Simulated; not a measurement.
## Single-point calculation of CH2InN

CH2InN, computed with RKS wB97X/def2-mTZVP.

Some settings of this run were made unusual or wrong on purpose. The geometry comes from this level: PBE0-D4/def2-TZVP. Figures and captions count atoms from 1; the log counts them from 0 in places.

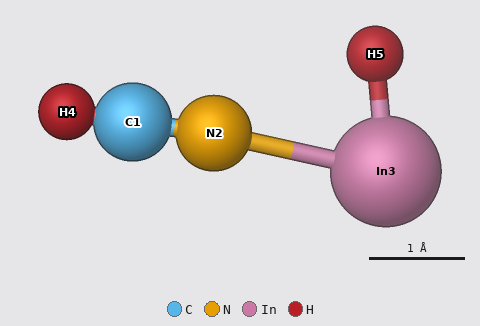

Figure 1. The input geometry (ball-and-stick view, seen on its broad side; atoms are numbered from 1 in the order of the input). Sticks mark near contacts. Bond lengths as drawn: C–H 0.70 Å, C–N 0.86 Å, H–In 1.24 Å and In–N 1.88 Å.

**Input file**
```yaml
crystal:
  periodic: [false, false, false]
  atoms:
    - {symbol: C, position_ang: [-0.181996, -1.052798, 0.318983]}
    - {symbol: N, position_ang: [0.079108, -0.243376, 0.169698]}
    - {symbol: In, position_ang: [0.874092, 1.416737, -0.232684]}
    - {symbol: H, position_ang: [-0.405790, -1.709962, 0.434865]}
    - {symbol: H, position_ang: [-0.224277, 1.357817, -0.814851]}
basis:
  gaussian: {orbitals: def2-mTZVP}
hamiltonian: {xc: {name: wB97X}}
accuracy: high
output: {forces: true}
```

Command:
```bash
dft run in.yaml --threads 2 --pin off --events-out ev --progress --plain --max-ram 4352MiB
```

**Log**
```
Functional definition: wB97X
  name "wB97X"
  cite "Chai & Head-Gordon, J. Chem. Phys. 128, 084106 (2008) doi:10.1063/1.2834918"
  cite "Becke, J. Chem. Phys. 107, 8554 (1997) doi:10.1063/1.475007"
  parameter omega = 0.3/bohr
  parameter cx = 0.157706
  parameter cx1 = 0.726479
  parameter cx2 = 1.04760
  parameter cx3 = -5.70635
  parameter cx4 = 13.2794
  parameter css1 = -4.33879
  parameter css2 = 18.2308
  parameter css3 = -31.7430
  parameter css4 = 17.2901
  parameter cos1 = 2.37031
  parameter cos2 = -11.3995
  parameter cos3 = 6.58405
  parameter cos4 = -3.78132
  # The coefficients of nought are those of the uniform gas.
  exchange = spin_sum(e_x_unif_sr(omega)*poly(b97_u_x, 1 - cx, cx1, cx2, cx3, cx4)) + cx*exact_x_sr(omega)
      + exact_x_lr(omega)
  correlation = spin_sum(e_c_pw_same_spin*poly(b97_u_same, 1, css1, css2, css3, css4))
      + integral(e_c_pw_opposite_spin*poly(b97_u_opposite, 1, cos1, cos2, cos3, cos4))
1567 factors; integrals over basis functions are off by at most 3.4e-9 eV
349 factors; integrals over basis functions are off by at most 1.3e-9 eV
mean field evaluation 1: about -7705.1872 eV, gradient 5.8e1 eV
mean field evaluation 2: about -7707.8458 eV, gradient 4.4e1 eV
mean field evaluation 4: about -7711.3714 eV, gradient 2.3e0 eV
mean field evaluation 8: about -7711.5275 eV, gradient 1.9e-1 eV
mean field evaluation 16: about -7711.5279 eV, gradient 3.1e-4 eV
mean field -7711.52794702 eV, -283.3934249916 hartree, gradient 3.8e-8 eV, S^2 0.000000; 0 other end points of the search recorded, 0 dependent functions left out
the calculation of the forces begins
reference -7711.52794361 eV, -283.3934248662 hartree; 18, 18 occupied and 62, 62 virtual orbitals, 1567 factors
Total energy: -7711.52794361 eV, -283.3934248662 hartree
Atom 0 at    -0.181996    -1.052798     0.318983 Å, force   -15.039037   -47.037634     8.762357 eV/Å
Atom 1 at     0.079108    -0.243376     0.169698 Å, force    26.359131    79.997806   -13.294655 eV/Å
Atom 2 at     0.874092     1.416737    -0.232684 Å, force    19.348454     7.846729     6.862579 eV/Å
Atom 3 at    -0.405790    -1.709962     0.434865 Å, force   -14.108768   -41.704587     7.396515 eV/Å
Atom 4 at    -0.224277     1.357817    -0.814851 Å, force   -16.559780     0.897686    -9.726797 eV/Å
Dipole moment:    -0.757076    -1.191526     0.132811 e Å
```

**What the run reported**

```csv
quantity,value
outcome,converged
total energy,−7711.5279 eV
SCF solution under orbital rotations,stable
largest force (length of the vector),85.271 eV/Å
dipole moment,6.81 D
hardware,"2 threads of Intel Xeon @ 2.90GHz, 15 GiB of memory available, shared host"
wall time,13 s (CPU time 25 s)
peak memory,0.42 GiB
```

**Diagnosis**

The input was spoiled on purpose: squeeze. The run converged all the same; its numbers are those of the faulty input and shouldn't be used.
